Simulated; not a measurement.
## CaO (Fm-3m): V_Ca, q = −1

Wanted: the geometry of V_Ca at charge −1 in CaO (Fm-3m), and the states that it brings. We take a cell of 54 host atoms with 1 Ca taken out.

Program: an electronic-structure code. Level of theory: plane-wave PAW DFT, r2SCAN; relaxation and single points of a defect supercell at fixed charge in a uniform background. Results are calculated unless marked as measured.

### Step 1. Set-up

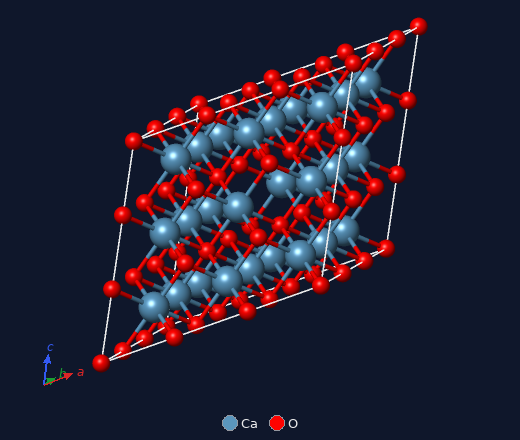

The cell as given, slightly off an axis (calcium blue, oxygen red). Bonds to atoms that aren't drawn are left out. Some periodic images of atoms are drawn too.

The cell holds 53 atoms: 26 Ca and 27 O. Its edges and angles: a = 10.325 Å, b = 10.325 Å, c = 10.325 Å, α = 60.0°, β = 60.0°, γ = 60.0°. It derives from CaO (space group Fm-3m). Nearest the centre at fractional (0.667, 0.667, 0.333): O28 at 2.43 Å, O32 at 2.43 Å, O44 at 2.43 Å, O34 at 2.43 Å, O50 at 2.43 Å, O46 at 2.43 Å, Ca45 at 3.44 Å, Ca47 at 3.44 Å. The cell carries charge −1.

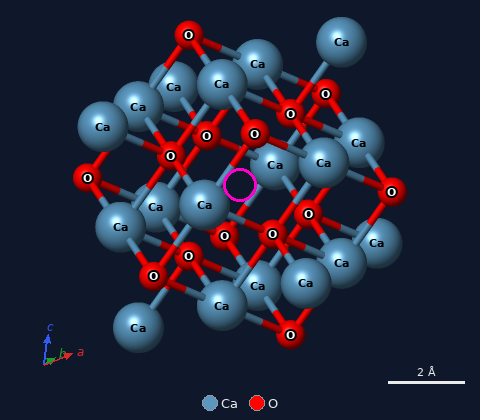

The atoms within 5 Å of the centre. A ring marks the centre wherever it is empty.

Known beforehand: the electronic dielectric constant, 3.85, and the static one, 16.67, computed on the host (DFPT, PBEsol, on the r2SCAN cell), and a cell off the functional's own equilibrium shifts the ionic part.

The relaxed host is scaled by +1.5 % along all axes; the dielectric constants are those of the unstrained host.

The cell's shortest repeat is 10.3 Å.

The total moment is held at 1 μB.

### Step 2. Geometry, r2SCAN

Random displacements of about 0.05 Å break the site symmetry at the start, so that the relaxation can reach a distorted minimum if there is one. Forces are taken at one point at (¼, ¼, ¼). The cell holds 1 electron more than the neutral one, with a uniform background that keeps it neutral on the whole. The electron count is odd, so at least one spin is unpaired; this run locks the moment at 1 μB.

qm1_M1.relax/input.yaml reads:

```yaml
crystal:
  lattice:
    - [0.0, 7.30097332, 7.30097332]
    - [7.30097332, 0.0, 7.30097332]
    - [7.30097332, 7.30097332, 0.0]
  atoms:
    - { symbol: Ca, position: [0.0, 0.0, 0.0] }
    - { symbol: O, position: [0.16666667, 0.16666667, 0.16666667] }
    - { symbol: Ca, position: [0.0, 0.0, 0.33333333] }
    - { symbol: O, position: [0.16666667, 0.16666667, 0.5] }
    - { symbol: Ca, position: [0.0, 0.0, 0.66666667] }
    - { symbol: O, position: [0.16666667, 0.16666667, 0.83333333] }
    - { symbol: Ca, position: [0.0, 0.33333333, 0.0] }
    - { symbol: O, position: [0.16666667, 0.5, 0.16666667] }
    - { symbol: Ca, position: [0.0, 0.33333333, 0.33333333] }
    - { symbol: O, position: [0.16666667, 0.5, 0.5] }
    - { symbol: Ca, position: [0.0, 0.33333333, 0.66666667] }
    - { symbol: O, position: [0.16666667, 0.5, 0.83333333] }
    - { symbol: Ca, position: [0.0, 0.66666667, 0.0] }
    - { symbol: O, position: [0.16666667, 0.83333333, 0.16666667] }
    - { symbol: Ca, position: [0.0, 0.66666667, 0.33333333] }
    - { symbol: O, position: [0.16666667, 0.83333333, 0.5] }
    - { symbol: Ca, position: [0.0, 0.66666667, 0.66666667] }
    - { symbol: O, position: [0.16666667, 0.83333333, 0.83333333] }
    - { symbol: Ca, position: [0.33333333, 0.0, 0.0] }
    - { symbol: O, position: [0.5, 0.16666667, 0.16666667] }
    - { symbol: Ca, position: [0.33333333, 0.0, 0.33333333] }
    - { symbol: O, position: [0.5, 0.16666667, 0.5] }
    - { symbol: Ca, position: [0.33333333, 0.0, 0.66666667] }
    - { symbol: O, position: [0.5, 0.16666667, 0.83333333] }
    - { symbol: Ca, position: [0.33333333, 0.33333333, 0.0] }
    - { symbol: O, position: [0.5, 0.5, 0.16666667] }
    - { symbol: Ca, position: [0.33333333, 0.33333333, 0.33333333] }
    - { symbol: O, position: [0.5, 0.5, 0.5] }
    - { symbol: Ca, position: [0.33333333, 0.33333333, 0.66666667] }
    - { symbol: O, position: [0.5, 0.5, 0.83333333] }
    - { symbol: Ca, position: [0.33333333, 0.66666667, 0.0] }
    - { symbol: O, position: [0.5, 0.83333333, 0.16666667] }
    - { symbol: Ca, position: [0.33333333, 0.66666667, 0.33333333] }
    - { symbol: O, position: [0.5, 0.83333333, 0.5] }
    - { symbol: Ca, position: [0.33333333, 0.66666667, 0.66666667] }
    - { symbol: O, position: [0.5, 0.83333333, 0.83333333] }
    - { symbol: Ca, position: [0.66666667, 0.0, 0.0] }
    - { symbol: O, position: [0.83333333, 0.16666667, 0.16666667] }
    - { symbol: Ca, position: [0.66666667, 0.0, 0.33333333] }
    - { symbol: O, position: [0.83333333, 0.16666667, 0.5] }
    - { symbol: Ca, position: [0.66666667, 0.0, 0.66666667] }
    - { symbol: O, position: [0.83333333, 0.16666667, 0.83333333] }
    - { symbol: Ca, position: [0.66666667, 0.33333333, 0.0] }
    - { symbol: O, position: [0.83333333, 0.5, 0.16666667] }
    - { symbol: Ca, position: [0.66666667, 0.33333333, 0.33333333] }
    - { symbol: O, position: [0.83333333, 0.5, 0.5] }
    - { symbol: Ca, position: [0.66666667, 0.33333333, 0.66666667] }
    - { symbol: O, position: [0.83333333, 0.5, 0.83333333] }
    - { symbol: Ca, position: [0.66666667, 0.66666667, 0.0] }
    - { symbol: O, position: [0.83333333, 0.83333333, 0.16666667] }
    - { symbol: O, position: [0.83333333, 0.83333333, 0.5] }
    - { symbol: Ca, position: [0.66666667, 0.66666667, 0.66666667] }
    - { symbol: O, position: [0.83333333, 0.83333333, 0.83333333] }
  host:
    repeats: [3, 3, 3]
    atoms:
      - { symbol: Ca, position: [0.0, 0.0, 0.0] }
      - { symbol: O, position: [0.5, 0.5, 0.5] }
total_charge: -1
basis:
  ecutwfc: 500
  xc_grid: 2
hamiltonian:
  xc: r2scan
  pseudopotentials: { kind: paw, paw: { folder: soft_1 } }
kpoints:
  mp_grid: { grid: [1, 1, 1], shift: [0.25, 0.25, 0.25] }
magnetization:
  spin_polarized: true
  initial_magnetization: 1
  spin_locking: { lock_magnetization: hard }
scf:
  occupations: { method: fixed }
  max_iter: 80
output:
  forces: true
  charged_corrections:
    epsilon: 3.85
    static_epsilon: 16.67
    defect_position: [0.666667, 0.666667, 0.333333]
relax:
  f_tol: 0.02
  max_steps: 80
  random_displacement: { amplitude: 0.05, seed: 1118 }
checkpoint:
  write: "../qm1_M1.relax.run"
  compress: false
  write_wavefunctions: true
  write_every: 100000
```

Launch:

```
dft run input.yaml --threads 4 --pin off --max-ram 15073MiB --backend cpu --events-out ev --progress --plain --runs-dir out
```

Numbers of over 12 decimals in the logs are rounded to 6 here.

What it wrote:

```text
[... repeated set-up lines and file paths are left out, and long positions are rounded to six places ...]
Warning: This run holds its total moment fixed (magnetization.spin_locking.lock_magnetization: hard) and mixes its density by anderson or broyden (scf.mixing.algorithm, typed or taken by auto). [...]
Engine: dft, aarch64-unknown-linux-gnu
Pseudopotentials: kind: paw
Pseudopotential: Ca, paw, valence charge 10, recommended cutoff 500 eV (meta_gga), soft_1/Ca.paw
Pseudopotential: O, paw, valence charge 6, recommended cutoff 500 eV (meta_gga), soft_1/O.paw
Functional definition: r2SCAN
  parameter k0 = 0.174
  parameter k1 = 0.065
  parameter a1 = 4.9479
  exchange = r2scan_x(k0 = k0, k1 = k1, a1 = a1)
  correlation = r2scan_c
Crystal: 53 atoms, lattice volume = 778.345 Å³
Basis set: ecut = 500 eV, 19795 PW (Γ), exchange–correlation on 160×160×160 points (8 copies of the dense FFT grid, shifted against one another)
Bands: 265, of which v1, the nominal top of the filled ones, is band 212 counted from 1 (211 counted from 0)
Symmetry: 1 space group operations
k-points: 1
Non-local potential: Ca, projectors of the file, l = 0: 3, l = 1: 2, l = 2: 2
Non-local potential: O, projectors of the file, l = 0: 2, l = 1: 2, l = 2: 1
PAW form: soft (Blöchl's): semilocal exchange-correlation on the pseudo side does not see the compensation charge
PAW frozen core: Ca, regenerated for the run's functional (the file was generated under x = pbe(κ = 0.804, μ = 0.219515), c = pbe(β = 0.066725))
PAW frozen core: O, regenerated for the run's functional (the file was generated under x = pbe(κ = 0.804, μ = 0.219515), c = pbe(β = 0.066725))
PAW one-centre angular grid: Ca, 302 points (default); XC on 160 Gauss nodes
PAW one-centre angular grid: O, 302 points (default); XC on 160 Gauss nodes
Initial density: superposition of atomic densities (chi_scale 0.1, normalization cell, long waves kept (reshape's long-wave potential 0.25 eV rms))
Starting moments: Σ|m| = 1 μB on 53 of 53 sites
Initial wavefunctions: pseudopotential atomic-orbital guess
Functional: x = r2scan, c = r2scan; τ floored in thin density (d = 2e-4 eV/Å³)
SCF iter   1: F=—  HF=-62807.404448 eV  |F-HF|=—  |Δ(HF+E_count)|=         —  Δρ=4.86e-2 (↑4.50e-2 ↓4.86e-2)  dr2=6.33e1  dr2_τ=3.37e-1  dr2_m=2.39e-1  M=1.000 μB ∫|m|=1.085 μB  β_m=1.20  ethr=3.10e-3  ⟨swp⟩=5.0  Hψ=1624  notcnv=0  defer=106
preconditioner: auto → Resta (q_TF=auto, 2.465 Å⁻¹)  ε∞=3.0  [insulator: Δε(μ)=0.186 eV  Ē_g=18.004 eV  n_scr=180 (ndim 8)  ℏωp=25.6 eV  f_vac=0.002  ε∞_Penn≈3.0]
spin=Collinear: Resta preconditioning applied to the charge; magnetization (m = ρ↑ − ρ↓) channel mixes plain (no charge-response kernel on spin).
SCF iter   2: F=—  HF=-62799.681612 eV  |F-HF|=—  |Δ(HF+E_count)|=    7.72e0  Δρ=1.95e-2 (↑1.80e-2 ↓1.95e-2)  dr2=1.17e1  dr2_τ=2.70e-1  dr2_m=1.18e-1  M=1.000 μB ∫|m|=1.193 μB  β_m=1.20  ethr=3.10e-3  ⟨swp⟩=8.0  Hψ=808  notcnv=0  defer=106  κ⁻¹=1.0e0(r=1)
SCF iter   3: F=—  HF=-62799.367305 eV  |F-HF|=—  |Δ(HF+E_count)|=   3.14e-1  Δρ=1.19e-2 (↑1.19e-2 ↓1.18e-2)  dr2=5.04e0  dr2_τ=5.29e-2  dr2_m=1.86e-2  M=1.000 μB ∫|m|=1.188 μB  β_m=1.20  ethr=2.76e-3  ⟨swp⟩=2.5  Hψ=817  notcnv=0  defer=100  κ⁻¹=5.4e-2(r=2)
SCF iter   4: F=—  HF=-62800.531246 eV  |F-HF|=—  |Δ(HF+E_count)|=    1.16e0  Δρ=1.57e-2 (↑6.61e-3 ↓1.57e-2)  dr2=4.33e0  dr2_τ=5.06e-2  dr2_m=3.16e-1  M=1.000 μB ∫|m|=1.269 μB  β_m=1.20  ethr=1.19e-3  ⟨swp⟩=2.0  Hψ=638  notcnv=0  defer=100  κ⁻¹=1.8e-2(r=3)
SCF iter   5: F=—  HF=-62800.480928 eV  |F-HF|=—  |Δ(HF+E_count)|=   5.03e-2  Δρ=1.14e-2 (↑6.40e-3 ↓1.14e-2)  dr2=2.91e0  dr2_τ=2.69e-2  dr2_m=1.17e-1  M=1.000 μB ∫|m|=1.239 μB  β_m=1.20  ethr=1.02e-3  ⟨swp⟩=1.5  Hψ=435  notcnv=0  defer=100  κ⁻¹=2.8e-3(r=4)
SCF iter   6: F=—  HF=-62800.972174 eV  |F-HF|=—  |Δ(HF+E_count)|=   4.91e-1  Δρ=1.92e-2 (↑3.84e-3 ↓1.92e-2)  dr2=4.37e0  dr2_τ=8.14e-2  dr2_m=6.39e-1  M=1.000 μB ∫|m|=1.320 μB  β_m=1.20  ethr=6.89e-4  ⟨swp⟩=2.5  Hψ=763  notcnv=0  defer=101  κ⁻¹=1.4e-3(r=5)
SCF iter   7: F=—  HF=-62800.878322 eV  |F-HF|=—  |Δ(HF+E_count)|=   9.39e-2  Δρ=1.22e-2 (↑2.47e-3 ↓1.22e-2)  dr2=1.85e0  dr2_τ=2.96e-2  dr2_m=2.44e-1  M=1.000 μB ∫|m|=1.265 μB  β_m=1.20  ethr=6.89e-4  ⟨swp⟩=2.0  Hψ=537  notcnv=0  defer=102  κ⁻¹=7.5e-4(r=6)
SCF iter   8: F=—  HF=-62800.850117 eV  |F-HF|=—  |Δ(HF+E_count)|=   2.82e-2  Δρ=1.30e-2 (↑1.87e-3 ↓1.30e-2)  dr2=1.85e0  dr2_τ=3.04e-2  dr2_m=2.95e-1  M=1.000 μB ∫|m|=1.285 μB  β_m=1.20  ethr=4.37e-4  ⟨swp⟩=2.0  Hψ=581  notcnv=0  defer=103  κ⁻¹=4.5e-4(r=7)
SCF iter   9: F=—  HF=-62800.837804 eV  |F-HF|=—  |Δ(HF+E_count)|=   1.23e-2  Δρ=1.04e-2 (↑1.75e-3 ↓1.04e-2)  dr2=1.23e0  dr2_τ=1.90e-2  dr2_m=1.84e-1  M=1.000 μB ∫|m|=1.248 μB  β_m=1.20  ethr=4.37e-4  ⟨swp⟩=1.0  Hψ=434  notcnv=0  defer=98  κ⁻¹=4.4e-4(r=8)
SCF iter  10: F=—  HF=-62800.842199 eV  |F-HF|=—  |Δ(HF+E_count)|=   4.39e-3  Δρ=8.25e-3 (↑1.55e-3 ↓8.25e-3)  dr2=7.94e-1  dr2_τ=1.21e-2  dr2_m=1.14e-1  M=1.000 μB ∫|m|=1.231 μB  β_m=1.20  ethr=2.92e-4  ⟨swp⟩=1.0  Hψ=434  notcnv=0  defer=100  κ⁻¹=3.4e-4(r=8)
[...]
relax step   4: F+E_penalty+E_count = -62802.33924872 eV  Δ(F+E_penalty+E_count) = +5.795e-4 eV  max|allowed force component| = 9.883e-2 eV/Å  Δτ_max = 0.0255 Å  (14 SCF iters, dr2 threshold 5.11e-7 eV, rejected (line search))
[...]
relax step   5: F+E_penalty+E_count = -62802.34685191 eV  Δ(F+E_penalty+E_count) = -7.024e-3 eV  max|allowed force component| = 1.556e-2 eV/Å  Δτ_max = 0.0128 Å  (16 SCF iters, accepted)
NSCF: frozen V_eff on 1 k-points
the band table was solved once a step of the walk had ended and its energy, with any forces and stress, was formed, with the checks that follow a solve (2504 applications of the Hamiltonian). They found nothing against the state; [...]
iter 1 solved again at ethr=3.13e-12 eV; its pass at ethr=3.10e-3 eV (dr2=1.32e-8 eV) is discarded
SCF iter   1: F=—  HF=-62802.346852 eV  |F-HF|=—  |Δ(HF+E_count)|=         —  Δρ=8.35e-7 (↑7.05e-7 ↓8.35e-7)  dr2=1.33e-8  dr2_τ=2.63e-10  dr2_m=3.98e-10  M=1.000 μB ∫|m|=1.247 μB  β_m=1.20  ethr=3.13e-12  ⟨swp⟩=2.5  Hψ=1706  notcnv=0
SCF iter   2: F=-62802.346852 eV  HF=-62802.346852 eV  |F-HF|=4.48e-9  |Δ(HF+E_count)|=   3.15e-9  Δρ=5.36e-7 (↑5.20e-7 ↓5.36e-7)  dr2=6.03e-9  dr2_τ=1.35e-10  dr2_m=1.33e-10  M=1.000 μB ∫|m|=1.247 μB  ethr=3.13e-12  ⟨swp⟩=2.0  Hψ=909  notcnv=0
SCF 6 converged in 2 iterations: F = -62802.346852 eV  dr2 = 6.03e-9
NSCF: frozen V_eff on 1 k-points
the band table was solved once a step of the walk had ended and its energy, with any forces and stress, was formed, with the checks that follow a solve (1787 applications of the Hamiltonian). They found nothing against the state; [...]
SCF converged after 2 iterations
Stability not checked: this state was not tested for a lower state beside it, because the mixer in use, unlike msr1, does not test its closes by its own steps (another_mixer; see scf.mixing.algorithm and scf.lower_state_search)
Magnetization: 1.0000 μB (212.0000 up, 211.0000 down)
Absolute magnetization: 1.2494 μB (∫|ρ↑−ρ↓|, with the PAW one-centre terms)
Spin contamination: 0.0031 ħ² per cell (⟨S²⟩ above its minimum at these occupations)
Per-site moments (μB) at R_I (Å): [(-0.00112045, 0.926483), (0.033193, 1.001438), (-0.000810541, 1.001093), [... 50 left out ...]
Free energy (F): -62802.346852 eV
Harris-Foulkes:  -62802.346852 eV  (|F-HF|=4.48e-9)
Internal energy: -62802.346852 eV  (E = F + TS)
E sigma→0 (E₀):  -62802.346852 eV
Fermi energy:    6.603594 (↑ 6.518300, ↓ 6.603594) eV
--- Per-component energies (eV) ---
  E_band       = -3327.617952
  E_kinetic    = 11234.007735
  E_local      = -25159.251936  (includes V_loc(G=0)·N_el)
  E_nonlocal   = 3723.481004
  E_hartree    = 8467.410887
  E_xc         = -5270.223592
  E_vxc        = -7508.842398  (∫ρ·V_xc dr)
  E_paw        = -27090.782674  (= ΣΔE_a)
  E_vpaw       = -3016.435956  (= ΣTr[D̂ρ^β])
  E_aug_tail   = 0.006563  (compensation charges beyond the density's cutoff)
  E_vtau       = 464.594023  (kinetic-family band-sum trace: ∫τ·v_τ [+ j·A + Jᵃ·Aᵃ] dr)
  E_ewald      = -28700.395124
  E_core_change = -6.599714  (= ΣΔE_core)
  E_smearing   = -0.000000  (= −TS)
  E_closure    = -0.000000  (closes the sum)
  E_deformation_potential = -17.917883  (in the stress; not in F)
  Σ components = -62802.346852   (vs F -62802.346852, Δ=0.00e0)
--- Forces (eV/Å), atoms counted from 1 ---
  atom   1  Ca    -0.00195101     0.00175885    -0.00916089
  atom   2  O      0.00231756    -0.00072378     0.00507369
  [... 25 atoms left out ...]
  atom  28  O      0.00275287     0.00403836     0.00195635
  [... 3 atoms left out ...]
  atom  32  O      0.00139163     0.00352189    -0.00314943
  atom  33  Ca     0.00591111    -0.00413929    -0.00559865
  atom  34  O      0.00020887     0.00023530    -0.00699645
  atom  35  Ca     0.00718763    -0.01542432    -0.00019786
  [... 8 atoms left out ...]
  atom  44  O     -0.00035857     0.00065279     0.00084345
  atom  45  Ca     0.00192553     0.00672395    -0.00412397
  atom  46  O      0.00229617    -0.00232802    -0.00281412
  atom  47  Ca    -0.01341658     0.00490976    -0.00550938
  [... 2 atoms left out ...]
  atom  50  O     -0.00233086     0.00302858     0.00204613
  [... 3 atoms left out ...]
  max |Σ_I F_I| component: 3.39e-2 eV/Å
--- Charged-cell corrections in eV (Makov–Payne, q = -1.000 e, ε = 16.670) ---
  F (periodic)     = -62802.346852  (uncorrected; the corrections below are reported, never added to it)
  E_corr1          = +0.135613  (monopole, q²α_M/2εL)
  F Makov-Payne    = -62802.211239  (F + E_corr1; no measured alignment; for a localised charge, not one spread in a band: unchecked)
  no potential alignment in this run, which stands beside a crystal: run the host's input off dft write-host-input, and read the two finished runs by dft place-levels (neither reads a slab, a wire or a sheet, whose cell leaves a vacuum)
--- Band table (eV) ---
  k-point 0 ↑: bands = ["-32.7545", "-32.7394", "-32.7216", "-32.7178", [... 257 left out ...] "14.7108", "14.7146", "14.7369", "14.7419"]
  k-point 0 ↓: bands = ["-32.7558", "-32.7405", "-32.7227", "-32.7190", [... 257 left out ...] "14.7132", "14.7165", "14.7492", "14.7506"]
--- Relaxed structure (5 steps of the walk, 4 accepted, 0 SCFs on fresh bases) ---
  F+E_penalty+E_count = -62802.34685191 eV   max|allowed force component| = 1.556e-2 eV/Å
  atoms:
    - { symbol: Ca, position: [-0.000234, 0.000781, -0.000413] }
    - { symbol: O, position: [0.165814, 0.166598, 0.167191] }
    [... 25 atoms left out ...]
    - { symbol: O, position: [0.485489, 0.486426, 0.513822] }
    [... 3 atoms left out ...]
    - { symbol: O, position: [0.485447, 0.846557, 0.153869] }
    - { symbol: Ca, position: [0.338884, 0.666145, 0.334221] }
    - { symbol: O, position: [0.486082, 0.846611, 0.513634] }
    - { symbol: Ca, position: [0.338814, 0.665390, 0.661052] }
    [... 8 atoms left out ...]
    - { symbol: O, position: [0.845938, 0.486311, 0.153898] }
    - { symbol: Ca, position: [0.664969, 0.339169, 0.334740] }
    - { symbol: O, position: [0.846581, 0.486336, 0.513659] }
    - { symbol: Ca, position: [0.665629, 0.339500, 0.660809] }
    [... 2 atoms left out ...]
    - { symbol: O, position: [0.846407, 0.846508, 0.153697] }
    [... 3 atoms left out ...]
```

Run time: 4.5 min. Hardware: 4 threads of Arm Neoverse V2, shared host; peak memory 3.3 GiB; 18 min of CPU time.

The steps of the relaxation:

| step | energy less that of the first step (eV) | largest force component (eV/Å) |
| --- | --- | --- |
| 1 | 0.0000 | 1.7837 |
| 2 | -1.3686 | 0.3034 |
| 3 | -1.4979 | 0.0904 |
| 4 | -1.4973 | 0.0988 |
| 5 | -1.5049 | 0.0156 |

Relaxation step 4 was tried and not accepted.

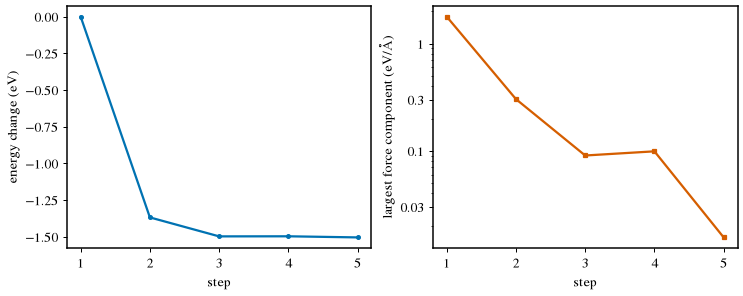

Energy and largest force along the relaxation.

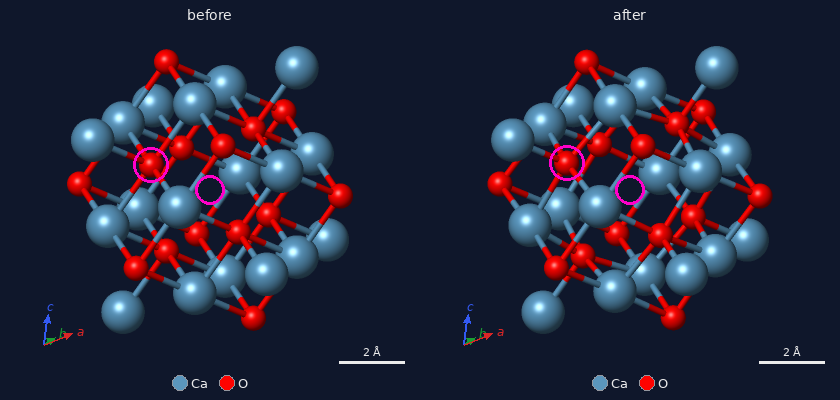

Before and after: the atoms that start within 5 Å of the centre. O28, which moves most, is ringed if it is among them. A ring with no atom in it marks the empty centre.

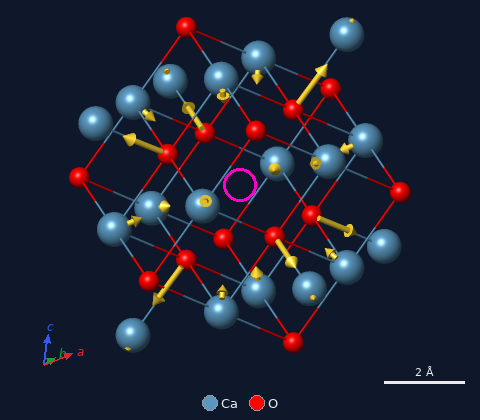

Displacements in the relaxation from the typed sites near the centre, exaggerated, the mean shift taken out; the longest in the cell stands for 0.20 Å. A ring marks the centre wherever it is empty.

The atoms that moved most (Å, from the sites as typed, ahead of the random displacement, the mean shift of all atoms taken out):

| atom | dx | dy | dz | length |
| --- | --- | --- | --- | --- |
| O28 | 0.000 | -0.003 | -0.199 | 0.199 |
| O46 | -0.002 | 0.198 | 0.003 | 0.198 |
| O50 | 0.000 | 0.002 | 0.198 | 0.198 |
| O32 | 0.001 | -0.198 | -0.003 | 0.198 |
| O44 | -0.195 | 0.000 | -0.001 | 0.195 |
| O34 | 0.195 | 0.000 | 0.002 | 0.195 |
| Ca47 | 0.001 | -0.049 | 0.044 | 0.066 |
| Ca33 | 0.001 | 0.049 | 0.043 | 0.065 |

The largest force component ends at 0.0156 eV/Å, within the tolerance of 0.02 eV/Å. The energy fell by 1.50 eV, counted from the randomly displaced start.

Neighbours of the ideal centre at the end:

| atom | distance (Å) |
| --- | --- |
| O50 | 2.625 |
| O44 | 2.627 |
| O46 | 2.630 |
| O34 | 2.630 |
| O32 | 2.633 |
| O28 | 2.639 |
| Ca15 | 3.372 |
| Ca37 | 3.373 |
| Ca13 | 3.374 |
| Ca9 | 3.377 |
| Ca39 | 3.379 |
| Ca47 | 3.380 |
| Ca49 | 3.381 |
| Ca33 | 3.383 |
| Ca52 | 3.383 |
| Ca45 | 3.383 |

(Continued in part 2 of 2.)

[Logs are printed without paths, hosts, clocks, repeated set-up lines and the standing remarks that a program may print on its own settings, such as how far it seeks lower states.]

[Hosts, paths, dates, database ids (printed as entryN), source tags and the programs' standing remarks are cut or masked in the printed files.]

[A defect's name tells the site on which it was built; relaxed atoms can leave that site.]

[For some hosts the program warned that the k-mesh of the response run may be too coarse for force constants and the static dielectric constant; such warnings are not shown here.]
